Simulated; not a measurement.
**The first electron to leave Sr⁶⁺**

Sr⁶⁺ stands in [Ar] 3d10 4s2 4p(1/2: 2, 3/2: 0). From which sub-shell is an electron easiest to take? Each removal is a run of its own. The parent's configuration is the lowest that an earlier search found at this level.

Program: a radial shooting solver on a logarithmic mesh, Libxc functionals. Level of theory: Dirac Kohn-Sham, BLYP, spin-unpolarised, spherical densities, finite nucleus. These are calculated values, not measurements, unless marked.

2 further runs of the same task are left out: 2 set aside as unsound or not needed.

**1. The system**

```
element            : strontium (Z = 38)
charge             : +6
electrons          : 32
configuration      : [Ar] 3d10 4s2 4p(1/2: 2, 3/2: 0)
nuclear rms radius : 4.224 fm
```

In the logs a row gives level, spin channel, occupation and eigenvalue; Etot, Ekin, Encl (electron-nucleus), Eh (Hartree) and Exc are energies, all in hartree; err is the last residual, it the number of iterations.

A shell typed twice in an input gives the lower j, then the higher j.

**2. The parent, Sr⁶⁺**

The parent was computed earlier with the same settings: E = -3170.160354 hartree. Its outer levels (eV):

| level | occupation | energy (eV) |
| --- | --- | --- |
| 3s1/2 | 2 | -418.82 |
| 3p1/2 | 2 | -348.49 |
| 3p3/2 | 4 | -337.93 |
| 3d3/2 | 4 | -214.34 |
| 3d5/2 | 6 | -212.49 |
| 4s1/2 | 2 | -116.10 |
| 4p1/2 | 2 | -96.420 |
| 4p3/2 | 0 | -94.783 |

**3. Remove 4p1/2: [Ar] 3d10 4s2 4p(1/2: 1, 3/2: 0)**

Settings of this run:

```text
Z 38
configuration [Ar] 3d10 4s2 4p1 4p0
relativity Dirac
functional b88,lyp
spin unpolarised
j_filling energy
nucleus finite rms 4.224 fm
c 137.035999084
```

Output:

```text
1s1/2   1   2.0000        -589.65891291
2s1/2   1   2.0000         -83.27376015
2p1/2   1   2.0000         -76.16949742
2p3/2   1   4.0000         -73.65144012
3s1/2   1   2.0000         -16.15468148
3p1/2   1   2.0000         -13.57022473
3p3/2   1   4.0000         -13.18113918
3d3/2   1   4.0000          -8.63811916
3d5/2   1   6.0000          -8.56955390
4s1/2   1   2.0000          -4.89584801
4p1/2   1   1.0000          -4.15194185
4p3/2   1   0.0000          -4.08720525
Etot -3166.314336009384
Ekin 3262.2058736427416
Encl -7518.103047757482
Eh 1191.9408452478228
Exc -102.35800714246622
err 7.464548921226336e-09
it 15
```

E − E(parent) = 104.66 eV.

**4. Remove 4s1/2: [Ar] 3d10 4s1 4p(1/2: 2, 3/2: 0)**

Changes since step 3:

```diff
@@ -1,3 +1,3 @@
 Z 38
-configuration [Ar] 3d10 4s2 4p1 4p0
+configuration [Ar] 3d10 4s1 4p2 4p0
 relativity Dirac
```

Output:

```text
1s1/2   1   2.0000        -589.69545456
2s1/2   1   2.0000         -83.31293568
2p1/2   1   2.0000         -76.20744756
2p3/2   1   4.0000         -73.68953059
3s1/2   1   2.0000         -16.19559889
3p1/2   1   2.0000         -13.61088327
3p3/2   1   4.0000         -13.22170235
3d3/2   1   4.0000          -8.67844137
3d5/2   1   6.0000          -8.60984130
4s1/2   1   1.0000          -4.91791517
4p1/2   1   2.0000          -4.17224262
4p3/2   1   0.0000          -4.10711014
Etot -3165.5695399654755
Ekin 3261.413522822675
Encl -7515.432095942235
Eh 1190.7525296760625
Exc -102.30349652197822
err 7.46549463249512e-09
it 15
```

E − E(parent) = 124.92 eV.

**5. Remove 3d5/2: [Ar] 3d(3/2: 4, 5/2: 5) 4s2 4p(1/2: 2, 3/2: 0)**

Changes since step 4:

```diff
@@ -1,3 +1,3 @@
 Z 38
-configuration [Ar] 3d10 4s1 4p2 4p0
+configuration [Ar] 3d4 3d5 4s2 4p2 4p0
 relativity Dirac
```

Output:

```text
1s1/2   1   2.0000        -590.42886310
2s1/2   1   2.0000         -84.12164596
2p1/2   1   2.0000         -77.01247232
2p3/2   1   4.0000         -74.49529242
3s1/2   1   2.0000         -16.77366909
3p1/2   1   2.0000         -14.19000315
3p3/2   1   4.0000         -13.79144871
3d3/2   1   4.0000          -9.26866023
3d5/2   1   5.0000          -9.19714462
4s1/2   1   2.0000          -5.07344935
4p1/2   1   2.0000          -4.30997515
4p3/2   1   0.0000          -4.24094779
Etot -3161.6635399794613
Ekin 3257.937196357374
Encl -7490.069542334031
Eh 1171.8418210415675
Exc -101.37301504437178
err 6.330171856789989e-09
it 16
```

E − E(parent) = 231.21 eV.

**6. Remove 3d3/2: [Ar] 3d(3/2: 3, 5/2: 6) 4s2 4p(1/2: 2, 3/2: 0)**

Changes since step 5:

```diff
@@ -1,3 +1,3 @@
 Z 38
-configuration [Ar] 3d4 3d5 4s2 4p2 4p0
+configuration [Ar] 3d3 3d6 4s2 4p2 4p0
 relativity Dirac
```

Output:

```text
1s1/2   1   2.0000        -590.44075357
2s1/2   1   2.0000         -84.13144199
2p1/2   1   2.0000         -77.02292899
2p3/2   1   4.0000         -74.50564871
3s1/2   1   2.0000         -16.77668587
3p1/2   1   2.0000         -14.19312877
3p3/2   1   4.0000         -13.79446226
3d3/2   1   3.0000          -9.27208548
3d5/2   1   6.0000          -9.20052667
4s1/2   1   2.0000          -5.07386688
4p1/2   1   2.0000          -4.31036264
4p3/2   1   0.0000          -4.24132437
Etot -3161.59200276874
Ekin 3257.7237092515884
Encl -7489.628702754712
Eh 1171.676461723549
Exc -101.36347098916525
err 6.369293381051845e-09
it 16
```

E − E(parent) = 233.16 eV.

**7. What came out**

```
        case                             final configuration  Δ-SCF (eV)  −ε of the level emptied (eV)
remove 4p1/2                [Ar] 3d10 4s2 4p(1/2: 1, 3/2: 0)      104.66                        96.420
remove 4s1/2                [Ar] 3d10 4s1 4p(1/2: 2, 3/2: 0)      124.92                        116.10
remove 3d5/2  [Ar] 3d(3/2: 4, 5/2: 5) 4s2 4p(1/2: 2, 3/2: 0)      231.21                        212.49
remove 3d3/2  [Ar] 3d(3/2: 3, 5/2: 6) 4s2 4p(1/2: 2, 3/2: 0)      233.16                        214.34
```

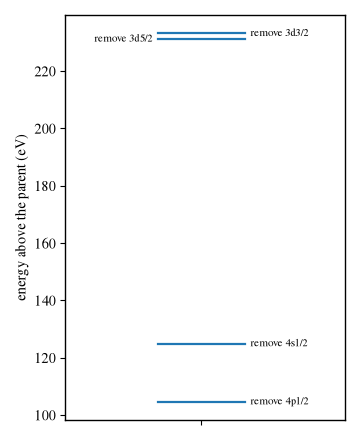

Cost of each removal (blue) and rearrangement (red).

The 4p1/2 electron leaves first, at 104.66 eV; the next cheapest, 4s1/2, costs 124.92 eV. 4p1/2 is also the highest occupied level of the parent. NIST lists 104 eV (theoretical), between the same two configurations. Spin polarisation and multiplet splitting are left out, so open shells lie too high by an amount that depends on their filling.

Cost: 5 timed runs behind this took 0.07 to 0.08 s of wall time each (median 0.07 s), on one thread (processor not recorded).
